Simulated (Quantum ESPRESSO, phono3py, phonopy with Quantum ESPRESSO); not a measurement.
# SrCl2 (Fm-3m): thermal conductivity from displaced supercells, part 5 of 11

How well does the lattice of SrCl2 conduct heat, and how do the transport settings change the answer?

Measurements to reproduce:
- thermal conductivity 2.3 W/m/K near room temperature (given in “Predicting the lattice thermal conductivity of solids by solving the Boltzmann transport equation: AFLOW - AAPL an automated, accurate and efficient framework”, 2017, arXiv:1611.05481)

Quantum ESPRESSO 7.5 and phono3py 4.10.0; DFT PBE, scalar-relativistic, plane waves, GBRV ultrasoft pseudopotentials (the session's first sound run).

So far. Step 4 (Self-consistent run): On a basis chosen for the relaxed cell the pressure is 0.004 GPa, small enough for phonons. Step 5 (Zone-centre response): The Born charges sum to zero within 0.0012 e; the rest is removed before use. Acoustic frequencies in this log differ from zero by the error of the sum rule, which ph.x does not impose.

## Step 6: Forces on a displaced cell, displacement 0.02 Å, order of constants 2

System of this step: SrCl2. Symmetry: Imm2, No. 44, orthorhombic system. The conventional cell has a = 9.955 Å, b = 14.078 Å, c = 9.955 Å, α = 90.00°, β = 90.00°, γ = 90.00°. Sr has 8 Cl at 3.03 to 3.06 Å nearest. Sr has 8 Cl at 3.05 Å nearest. Nearest to Sr lie 8 Cl at 3.05 Å. Cl has 4 Sr at 3.03 to 3.05 Å nearest. Farther neighbours and most contacts between anions are not listed.

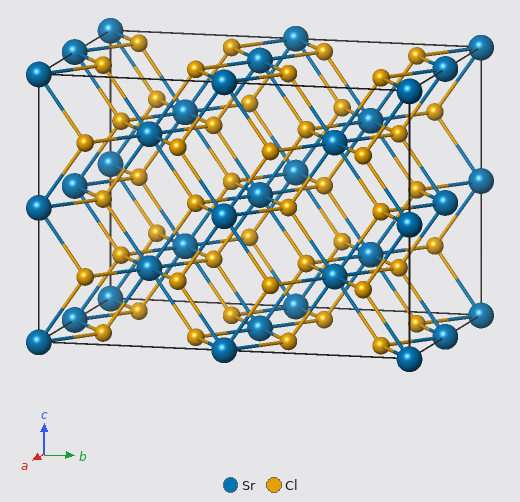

The cell of this step (strontium blue, chlorine orange). Some periodic images of atoms are drawn too.

File disp-00001.in:

```
&CONTROL
  calculation = 'scf'
  prefix      = 'x'
  outdir      = './tmp'
  pseudo_dir  = './pseudo'
  tprnfor     = .true.
  disk_io     = 'none'
/
&SYSTEM
  ibrav       = 0
  nat         = 24
  ntyp        = 2
  ecutwfc     = 40.0
  ecutrho     = 240.0
  occupations = 'fixed'
  nbnd        = 98
/
&ELECTRONS
  conv_thr         = 1.0d-11
  mixing_beta      = 0.7
  electron_maxstep = 100
/
ATOMIC_SPECIES
 Sr     87.6200  Sr.upf
 Cl     35.4500  Cl.upf
CELL_PARAMETERS angstrom
     0.000000000    7.039245750    7.039245750
     7.039245750    0.000000000    7.039245750
     7.039245750    7.039245750    0.000000000
ATOMIC_POSITIONS crystal
 Sr     0.002009041   0.000000000   0.000000000
 Sr     0.500000000   0.000000000   0.000000000
 Sr     0.000000000   0.500000000   0.000000000
 Sr     0.500000000   0.500000000   0.000000000
 Sr     0.000000000   0.000000000   0.500000000
 Sr     0.500000000   0.000000000   0.500000000
 Sr     0.000000000   0.500000000   0.500000000
 Sr     0.500000000   0.500000000   0.500000000
 Cl     0.125000000   0.125000000   0.125000000
 Cl     0.625000000   0.125000000   0.125000000
 Cl     0.125000000   0.625000000   0.125000000
 Cl     0.625000000   0.625000000   0.125000000
 Cl     0.125000000   0.125000000   0.625000000
 Cl     0.625000000   0.125000000   0.625000000
 Cl     0.125000000   0.625000000   0.625000000
 Cl     0.625000000   0.625000000   0.625000000
 Cl     0.375000000   0.375000000   0.375000000
 Cl     0.875000000   0.375000000   0.375000000
 Cl     0.375000000   0.875000000   0.375000000
 Cl     0.875000000   0.875000000   0.375000000
 Cl     0.375000000   0.375000000   0.875000000
 Cl     0.875000000   0.375000000   0.875000000
 Cl     0.375000000   0.875000000   0.875000000
 Cl     0.875000000   0.875000000   0.875000000
K_POINTS automatic
 2 2 2 0 0 0
```

Run with:

```console
$ OMP_NUM_THREADS=1 mpirun -n 4 pw.x -nk 4 -in disp-00001.in > disp-00001.out
```

The log of the run:

```text
[banner, memory and clock lines left out]
Program PWSCF v.7.5

     Message from routine setup:
     using ibrav=0 with symmetry is DISCOURAGED, use correct ibrav instead

     G-vector sticks info

     bravais-lattice index     =            0
     lattice parameter (alat)  =      18.8122  a.u.
     unit-cell volume          =    4707.6588 (a.u.)^3
     number of atoms/cell      =           24
     number of atomic types    =            2
     number of electrons       =       192.00
     number of Kohn-Sham states=           98
     kinetic-energy cutoff     =      40.0000  Ry
     charge density cutoff     =     240.0000  Ry
     scf convergence threshold =      1.0E-11
     mixing beta               =       0.7000
     number of iterations used =            8  plain     mixing
     Exchange-correlation=  SLA  PW   PBX  PBC
                           (   1   4   3   4   0   0   0)

     celldm(1)=  18.812218  celldm(2)=   0.000000  celldm(3)=   0.000000
     celldm(4)=   0.000000  celldm(5)=   0.000000  celldm(6)=   0.000000

     crystal axes: (cart. coord. in units of alat)
               a(1) = (   0.000000   0.707107   0.707107 )
               a(2) = (   0.707107   0.000000   0.707107 )
               a(3) = (   0.707107   0.707107   0.000000 )

     reciprocal axes: (cart. coord. in units 2 pi/alat)
               b(1) = ( -0.707107  0.707107  0.707107 )
               b(2) = (  0.707107 -0.707107  0.707107 )
               b(3) = (  0.707107  0.707107 -0.707107 )

     PseudoPot. # 1 for Sr read from file:
     ./pseudo/Sr.upf
     Pseudo is Ultrasoft + core correction, Zval = 10.0
     Using radial grid of  883 points,  6 beta functions with:
                l(1) =   0
                l(2) =   0
                l(3) =   1
                l(4) =   1
                l(5) =   2
                l(6) =   2
     Q(r) pseudized with  6 coefficients,  rinner =    1.400   1.400   1.400
                                                       1.400   1.400

     PseudoPot. # 2 for Cl read from file:
     ./pseudo/Cl.upf
     Pseudo is Ultrasoft + core correction, Zval =  7.0
     Using radial grid of  909 points,  6 beta functions with:
                l(1) =   0
                l(2) =   0
                l(3) =   1
                l(4) =   1
                l(5) =   2
                l(6) =   2
     Q(r) pseudized with  8 coefficients,  rinner =    1.300   1.300   1.300
                                                       1.300   1.300

     atomic species   valence    mass     pseudopotential
     Sr               10.00    87.62000     Sr( 1.00)
     Cl                7.00    35.45000     Cl( 1.00)

      4 Sym. Ops. (no inversion) found

   Cartesian axes

     site n.     atom                  positions (alat units)
         1        Sr     tau(   1) = (   0.0000000   0.0014206   0.0014206  )
         2        Sr     tau(   2) = (   0.0000000   0.3535534   0.3535534  )
         3        Sr     tau(   3) = (   0.3535534   0.0000000   0.3535534  )
         4        Sr     tau(   4) = (   0.3535534   0.3535534   0.7071068  )
         5        Sr     tau(   5) = (   0.3535534   0.3535534   0.0000000  )
         6        Sr     tau(   6) = (   0.3535534   0.7071068   0.3535534  )
         7        Sr     tau(   7) = (   0.7071068   0.3535534   0.3535534  )
         8        Sr     tau(   8) = (   0.7071068   0.7071068   0.7071068  )
         9        Cl     tau(   9) = (   0.1767767   0.1767767   0.1767767  )
        10        Cl     tau(  10) = (   0.1767767   0.5303301   0.5303301  )
        11        Cl     tau(  11) = (   0.5303301   0.1767767   0.5303301  )
        12        Cl     tau(  12) = (   0.5303301   0.5303301   0.8838835  )
        13        Cl     tau(  13) = (   0.5303301   0.5303301   0.1767767  )
        14        Cl     tau(  14) = (   0.5303301   0.8838835   0.5303301  )
        15        Cl     tau(  15) = (   0.8838835   0.5303301   0.5303301  )
        16        Cl     tau(  16) = (   0.8838835   0.8838835   0.8838835  )
        17        Cl     tau(  17) = (   0.5303301   0.5303301   0.5303301  )
        18        Cl     tau(  18) = (   0.5303301   0.8838835   0.8838835  )
        19        Cl     tau(  19) = (   0.8838835   0.5303301   0.8838835  )
        20        Cl     tau(  20) = (   0.8838835   0.8838835   1.2374369  )
        21        Cl     tau(  21) = (   0.8838835   0.8838835   0.5303301  )
        22        Cl     tau(  22) = (   0.8838835   1.2374369   0.8838835  )
        23        Cl     tau(  23) = (   1.2374369   0.8838835   0.8838835  )
        24        Cl     tau(  24) = (   1.2374369   1.2374369   1.2374369  )

     number of k points=     5
                       cart. coord. in units 2pi/alat
        k(    1) = (   0.0000000   0.0000000   0.0000000), wk =   0.2500000
        k(    2) = (  -0.3535534  -0.3535534   0.3535534), wk =   0.5000000
        k(    3) = (  -0.7071068   0.0000000   0.0000000), wk =   0.2500000
        k(    4) = (  -0.3535534  -0.3535534  -0.3535534), wk =   0.5000000
        k(    5) = (  -0.0000000  -0.7071068   0.0000000), wk =   0.5000000

     Dense  grid:   295701 G-vectors     FFT dimensions: (  96,  96,  96)

     Smooth grid:   161149 G-vectors     FFT dimensions: (  75,  75,  75)

     Check: negative core charge=   -0.000003

     Initial potential from superposition of free atoms

     starting charge     191.7306, renormalised to     192.0000

     negative rho (up, down):  7.581E-01 0.000E+00
     Starting wfcs are  168 randomized atomic wfcs

     per-process dynamical memory:   369.5 Mb

     Self-consistent Calculation

     iteration #  1     ecut=    40.00 Ry     beta= 0.70
     Davidson diagonalization with overlap
     ethr =  1.00E-02,  avg # of iterations =  2.2

     Threshold (ethr) on eigenvalues was too large:
     Diagonalizing with lowered threshold

     Davidson diagonalization with overlap
     ethr =  6.44E-04,  avg # of iterations =  1.0

     negative rho (up, down):  7.730E-01 0.000E+00

     total energy              =   -1097.83004624 Ry
     estimated scf accuracy    <       1.17309229 Ry

     iteration #  2     ecut=    40.00 Ry     beta= 0.70
     Davidson diagonalization with overlap
     ethr =  6.11E-04,  avg # of iterations =  3.0

     negative rho (up, down):  7.700E-01 0.000E+00

     total energy              =   -1098.19782981 Ry
     estimated scf accuracy    <       0.25734243 Ry

     iteration #  3     ecut=    40.00 Ry     beta= 0.70
     Davidson diagonalization with overlap
     ethr =  1.34E-04,  avg # of iterations =  2.0

     negative rho (up, down):  7.714E-01 0.000E+00

     total energy              =   -1098.23789237 Ry
     estimated scf accuracy    <       0.00730855 Ry

     iteration #  4     ecut=    40.00 Ry     beta= 0.70
     Davidson diagonalization with overlap
     ethr =  3.81E-06,  avg # of iterations =  7.8

     negative rho (up, down):  7.710E-01 0.000E+00

     total energy              =   -1098.24025304 Ry
     estimated scf accuracy    <       0.00158352 Ry

     iteration #  5     ecut=    40.00 Ry     beta= 0.70
     Davidson diagonalization with overlap
     ethr =  8.25E-07,  avg # of iterations =  2.0

     negative rho (up, down):  7.709E-01 0.000E+00

     total energy              =   -1098.24046970 Ry
     estimated scf accuracy    <       0.00005117 Ry

     iteration #  6     ecut=    40.00 Ry     beta= 0.70
     Davidson diagonalization with overlap
     ethr =  2.67E-08,  avg # of iterations =  5.0

     negative rho (up, down):  7.708E-01 0.000E+00

     total energy              =   -1098.24051049 Ry
     estimated scf accuracy    <       0.00001747 Ry

     iteration #  7     ecut=    40.00 Ry     beta= 0.70
     Davidson diagonalization with overlap
     ethr =  9.10E-09,  avg # of iterations =  2.0

     negative rho (up, down):  7.708E-01 0.000E+00

     total energy              =   -1098.24050952 Ry
     estimated scf accuracy    <       0.00000515 Ry

     iteration #  8     ecut=    40.00 Ry     beta= 0.70
     Davidson diagonalization with overlap
     ethr =  2.68E-09,  avg # of iterations =  2.0

     negative rho (up, down):  7.707E-01 0.000E+00

     total energy              =   -1098.24051069 Ry
     estimated scf accuracy    <       0.00000013 Ry

     iteration #  9     ecut=    40.00 Ry     beta= 0.70
     Davidson diagonalization with overlap
     ethr =  6.96E-11,  avg # of iterations =  6.0

     negative rho (up, down):  7.707E-01 0.000E+00

     total energy              =   -1098.24051086 Ry
     estimated scf accuracy    <          8.0E-09 Ry

     iteration # 10     ecut=    40.00 Ry     beta= 0.70
     Davidson diagonalization with overlap
     ethr =  4.14E-12,  avg # of iterations =  4.8

     negative rho (up, down):  7.707E-01 0.000E+00

     total energy              =   -1098.24051086 Ry
     estimated scf accuracy    <          9.2E-10 Ry

     iteration # 11     ecut=    40.00 Ry     beta= 0.70
     Davidson diagonalization with overlap
     ethr =  4.80E-13,  avg # of iterations =  3.6

     negative rho (up, down):  7.707E-01 0.000E+00

     total energy              =   -1098.24051086 Ry
     estimated scf accuracy    <          3.5E-10 Ry

     iteration # 12     ecut=    40.00 Ry     beta= 0.70
     Davidson diagonalization with overlap
     ethr =  1.83E-13,  avg # of iterations =  2.0

     negative rho (up, down):  7.707E-01 0.000E+00

     total energy              =   -1098.24051086 Ry
     estimated scf accuracy    <          2.0E-11 Ry

     iteration # 13     ecut=    40.00 Ry     beta= 0.70
     Davidson diagonalization with overlap
     ethr =  1.00E-13,  avg # of iterations =  2.0

     negative rho (up, down):  7.707E-01 0.000E+00

     End of self-consistent calculation

          k = 0.0000 0.0000 0.0000 ( 20107 PWs)   bands (ev):

   -30.0115 -30.0088 -30.0088 -30.0088 -30.0087 -30.0079 -30.0079 -30.0078
   -12.2934 -12.2933 -12.2933 -12.2399 -12.2399 -12.2398 -12.2398 -12.0240
   -12.0240 -12.0240 -12.0240 -12.0240 -12.0239 -12.0073 -12.0072 -12.0072
   -12.0072 -12.0072 -12.0072 -12.0072 -12.0072 -11.9951 -11.9951 -11.9951
   -10.3097  -9.9350  -9.9349  -9.9344  -9.9344  -9.7964  -9.7958  -9.7954
    -9.6290  -9.6286  -9.6285  -9.6049  -9.6049  -9.6044  -9.6042  -9.5149
     0.2665   0.2665   0.2666   0.8825   0.8827   0.8827   1.0999   1.0999
     1.1000   1.1000   1.1000   1.1001   1.4242   1.4245   1.4246   1.4248
     1.4249   1.4249   1.4249   1.4249   1.4660   1.4661   1.4661   1.4662
     1.6428   1.6429   1.6429   1.6432   1.9006   1.9006   1.9006   1.9006
     1.9007   1.9008   1.9008   1.9009   2.5305   2.5315   2.5317   2.5322
     2.5323   2.5323   2.5854   2.5857   2.5863   2.9086   2.9086   2.9088
     8.1482   8.4303

          k =-0.3536-0.3536 0.3536 ( 20142 PWs)   bands (ev):

   -30.0102 -30.0101 -30.0084 -30.0084 -30.0084 -30.0084 -30.0083 -30.0082
   -12.2208 -12.2207 -12.2203 -12.2203 -12.2201 -12.2200 -12.1324 -12.1324
   -12.0737 -12.0728 -12.0726 -12.0726 -12.0724 -12.0713 -12.0157 -12.0157
   -12.0156 -12.0156 -12.0156 -12.0156 -12.0012 -12.0012 -12.0012 -12.0011
[...]
9.2549   9.2552

          k =-0.7071 0.0000 0.0000 ( 20158 PWs)   bands (ev):

[...]
8.9503   8.9505

          k =-0.3536-0.3536-0.3536 ( 20142 PWs)   bands (ev):

[...]
9.2516   9.2584

          k =-0.0000-0.7071 0.0000 ( 20158 PWs)   bands (ev):

[...]
-9.9630  -9.9535  -9.8414  -9.8413  -9.8323  -9.8317  -9.7122  -9.7110
    -9.7026  -9.7019  -9.6892  -9.6878  -9.6784  -9.6780  -9.6645  -9.6518
     0.5386   0.5387   0.7706   0.7706   0.8134   0.8134   0.8253   0.8254
     0.9641   0.9642   0.9761   0.9762   1.2508   1.2607   1.2988   1.2994
     1.3010   1.3014   1.6091   1.6101   1.6114   1.6124   1.6939   1.6944
     1.6949   1.6952   1.7410   1.7430   1.7497   1.7515   1.7657   1.7765
     1.8921   1.8925   1.8929   1.8932   2.5856   2.5865   2.5978   2.5991
     2.6169   2.6173   2.6444   2.6446   2.6574   2.6576   2.8120   2.8123
     8.9501   8.9506

     highest occupied, lowest unoccupied level (ev):     2.9088    8.1482

!    total energy              =   -1098.24051086 Ry
     estimated scf accuracy    <          6.5E-13 Ry

     The total energy is the sum of the following terms:
     one-electron contribution =    -244.45829693 Ry
     hartree contribution      =     189.63245354 Ry
     xc contribution           =    -298.19634359 Ry
     ewald contribution        =    -745.21832389 Ry

     convergence has been achieved in  13 iterations

     negative rho (up, down):  7.707E-01 0.000E+00

     Forces acting on atoms (cartesian axes, Ry/au):

     atom    1 type  1   force =    -0.00000000   -0.00181724   -0.00181724
     atom    2 type  1   force =    -0.00000000    0.00058828    0.00058828
     atom    3 type  1   force =     0.00027859   -0.00032006    0.00030971
     atom    4 type  1   force =    -0.00027859    0.00030971   -0.00032006
     atom    5 type  1   force =     0.00027859    0.00030971   -0.00032006
     atom    6 type  1   force =    -0.00027859   -0.00032006    0.00030971
     atom    7 type  1   force =     0.00000000    0.00003109    0.00003109
     atom    8 type  1   force =    -0.00000000   -0.00003875   -0.00003875
     atom    9 type  2   force =     0.00014792    0.00027297    0.00027297
     atom   10 type  2   force =    -0.00011454    0.00023945    0.00023945
     atom   11 type  2   force =     0.00000095    0.00012358    0.00012663
     atom   12 type  2   force =     0.00000062   -0.00007522   -0.00007448
     atom   13 type  2   force =     0.00000095    0.00012663    0.00012358
     atom   14 type  2   force =     0.00000062   -0.00007448   -0.00007522
     atom   15 type  2   force =    -0.00008228    0.00000827    0.00000827
     atom   16 type  2   force =     0.00008318    0.00000746    0.00000746
     atom   17 type  2   force =     0.00008228    0.00000827    0.00000827
     atom   18 type  2   force =    -0.00008318    0.00000746    0.00000746
     atom   19 type  2   force =    -0.00000062   -0.00007522   -0.00007448
     atom   20 type  2   force =    -0.00000095    0.00012358    0.00012663
     atom   21 type  2   force =    -0.00000062   -0.00007448   -0.00007522
     atom   22 type  2   force =    -0.00000095    0.00012663    0.00012358
     atom   23 type  2   force =    -0.00014792    0.00027297    0.00027297
     atom   24 type  2   force =     0.00011454    0.00023945    0.00023945

     Total force =     0.003033     Total SCF correction =     0.000002
     Message from routine punch:
     Nothing written, as per user request (disk_io='none')
```

Wall time 5.3 min (4 MPI ranks of Arm Neoverse V2, shared host); 19 min of CPU time.

This step gave:

- gap on the k-mesh: 5.239 eV

At this level the gap is 5.24 eV on the k-mesh of the self-consistent run, which can miss the band edges.

## Step 7: Harmonic phonons by phonopy

This step: DFT PBE, scalar-relativistic, plane waves, GBRV ultrasoft pseudopotentials (phonopy with Quantum ESPRESSO 4.10.0 / 7.5).

The job ended after 5.6 min (8 threads).

This step gave:

| Item | Value |
| --- | --- |
| point group | m-3m |
| highest frequency | 216.9 cm⁻¹ |
| Debye temperature from the second moment | 248 K |
| lowest frequency on the path | 0 cm⁻¹ |
| zero-point energy | 0.07024 eV/cell |

Phonopy, LO-TO term from ph.x's tensors. The phonon branches at the labelled points (cm⁻¹):

```tsv
point	branch 1	branch 2	branch 3	branch 4	branch 5	branch 6	branch 7	branch 8	branch 9
Γ	0	0	0	126	126	171	171	171	217
X	62	76	76	90	90	145	178	178	201
U	74	75	97	105	107	130	171	175	194
jump to K	74	75	97	105	107	130	171	175	194
Γ	0	0	0	126	126	171	171	171	217
L	65	65	120	146	146	147	147	161	169
W	78	81	82	111	111	145	145	189	189
X	62	76	76	90	90	145	178	178	201
```

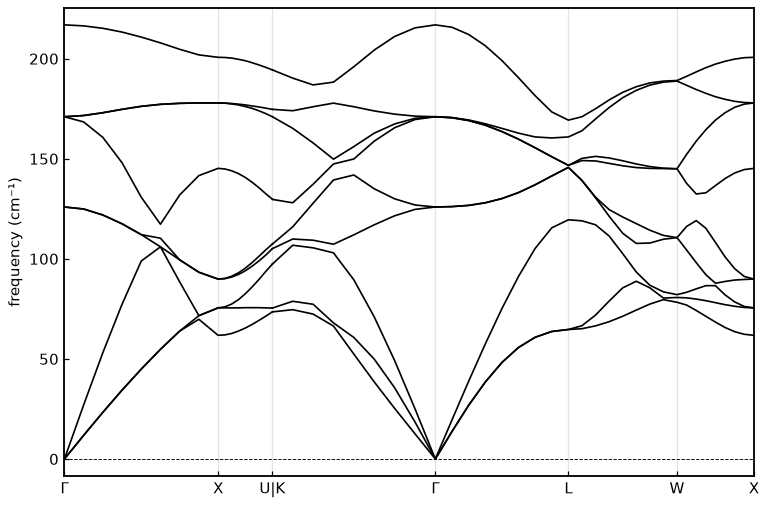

Phonon branches along the path.

Phonopy on the run's constants, 15x15x15 mesh, Gaussian sigma 2.0 cm⁻¹. Table of modes by wavenumber; read off at these points; values in 1/cm⁻¹/cell:

```tsv
wavenumber (cm⁻¹)	Cl	Sr
-10.0	0	0
0.0	7.0e-5	9.0e-5
10.0	1.6e-4	2.1e-4
20.0	7.3e-4	9.7e-4
30.0	0.00177	0.00257
40.0	0.00371	0.00614
50.0	0.00595	0.0120
60.0	0.00978	0.0248
70.0	0.0204	0.0561
74.0	0.0243	0.0608
80.0	0.0306	0.0296
81.7	0.0316	0.0232
90.0	0.0200	0.00817
100.0	0.0312	0.0204
110.0	0.0438	0.0315
118.3	0.0467	0.0453
120.0	0.0438	0.0434
130.0	0.0393	0.0213
140.0	0.0422	0.0105
150.0	0.0389	0.00285
160.0	0.0400	0.00181
170.0	0.0699	0.00192
176.4	0.106	0.00344
180.0	0.0743	0.00285
190.0	0.0455	0.00447
200.0	0.0259	0.00515
210.0	0.00641	0.0037
220.0	1.1e-4	8.2e-5
230.0	0	0
```

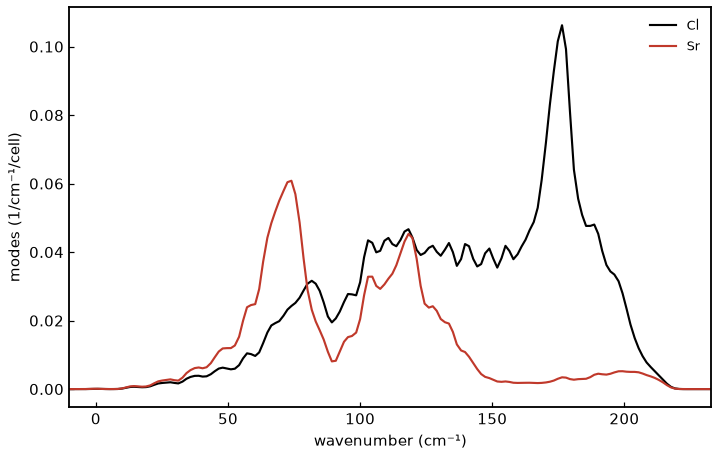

Modes, plotted against wavenumber.

Harmonic. Thermo, by row:

```tsv
T (K)	F_vib (meV/atom)	S (J/mol-atom/K)	C_V (J/mol-atom/K)
0	23.41	0	0
50	22.62	5.148	10.2
100	17.25	15.39	18.86
150	7.02	23.71	21.88
200	-7.01	30.2	23.14
250	-24.06	35.44	23.76
300	-43.59	39.8	24.11
350	-65.2	43.53	24.32
400	-88.62	46.79	24.46
450	-113.6	49.68	24.56
500	-140.1	52.27	24.63
550	-167.8	54.62	24.68
600	-196.6	56.77	24.73
650	-226.6	58.75	24.76
700	-257.5	60.59	24.78
750	-289.4	62.3	24.8
800	-322.1	63.9	24.82
850	-355.6	65.4	24.83
900	-389.8	66.82	24.84
950	-424.8	68.17	24.85
1000	-460.5	69.44	24.86
```

No LO-TO term. The modes at Γ (shares of kinetic energy by element, %):

```tsv
mode	frequency (cm⁻¹)	symmetry	Sr %	Cl %
1	0.0	T1u	55	45
2	0.0	T1u	55	45
3	0.0	T1u	55	45
4	125.9	T1u	45	55
5	125.9	T1u	45	55
6	125.9	T1u	45	55
7	171.0	T2g	0	100
8	171.0	T2g	0	100
9	171.0	T2g	0	100
```

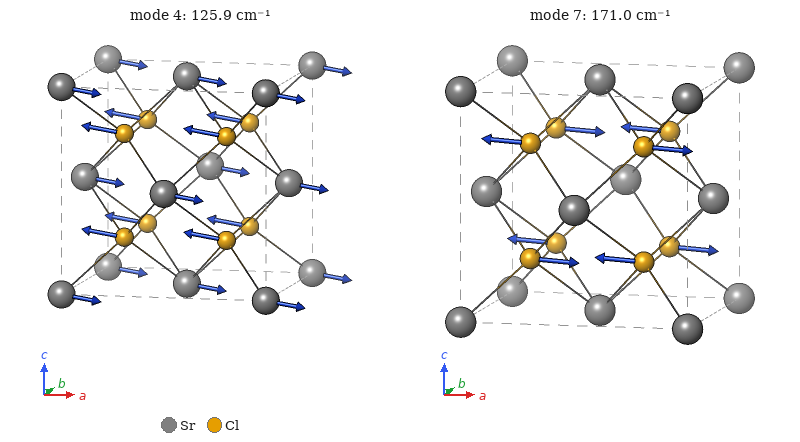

Displacement patterns of modes 4 and 7 at Γ; arrows are exaggerated. Some periodic images of atoms are drawn too.

No mode is imaginary beyond numerical noise along the path.

The time given is that of the 2 pw.x runs on displaced cells behind this step.

[end of part 5 of 11]

[Logs are printed without paths, hosts, clocks, repeated set-up lines and the standing remarks that a program may print on its own settings, such as how far it seeks lower states.]

[Hosts, paths, dates, database ids (printed as entryN), source tags and the programs' standing remarks are cut or masked in the printed files.]

[A step with changed settings may run another functional than the one named; its input shows which.]

[Of the runs on displaced cells, only some may be shown.]
